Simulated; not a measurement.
# Mo: vibrational heat capacity

Mo in the cubic space group Im3̄m; a = 3.161 Å. The phonons behind the curve were computed with PBE from force constants that density-functional perturbation theory gave on 6 × 6 × 6 wavevectors.

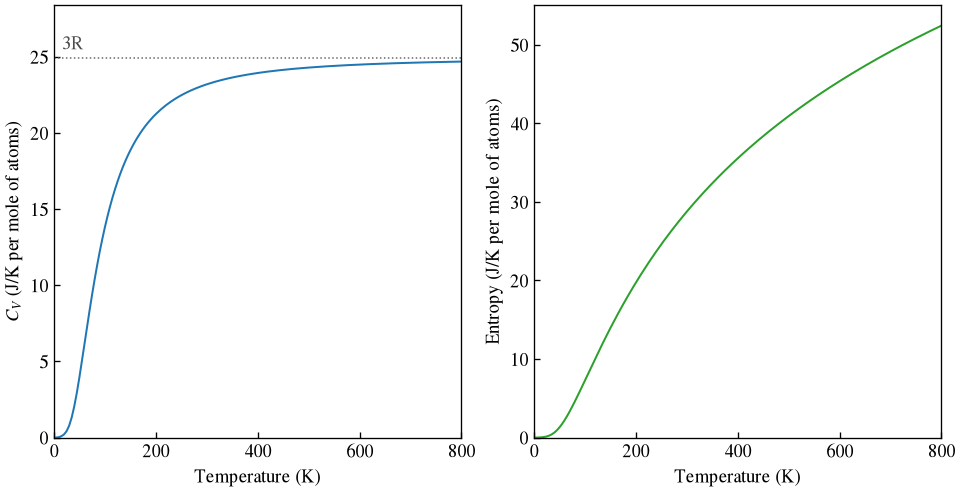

At 300 K the heat capacity is 23.2 J/K per mole of atoms, 93 % of the classical 3R = 24.9. Half of 3R is reached at 92 K and 90 % at 249 K. The highest phonon frequency is 263 cm⁻¹, which corresponds to 379 K: far below that temperature the stiffest modes are hardly excited. The vibrational entropy at 300 K is 28.8 J/K per mole of atoms. All of this is harmonic, at constant volume.

The run (DFPT phonons and electron-phonon coupling, PBE, Mo, 1 atom, k-mesh 12×12×12, cutoff 979.6 eV, q-mesh 6×6×6) took 4.4 min on 16 threads of Arm Neoverse V2, shared host.
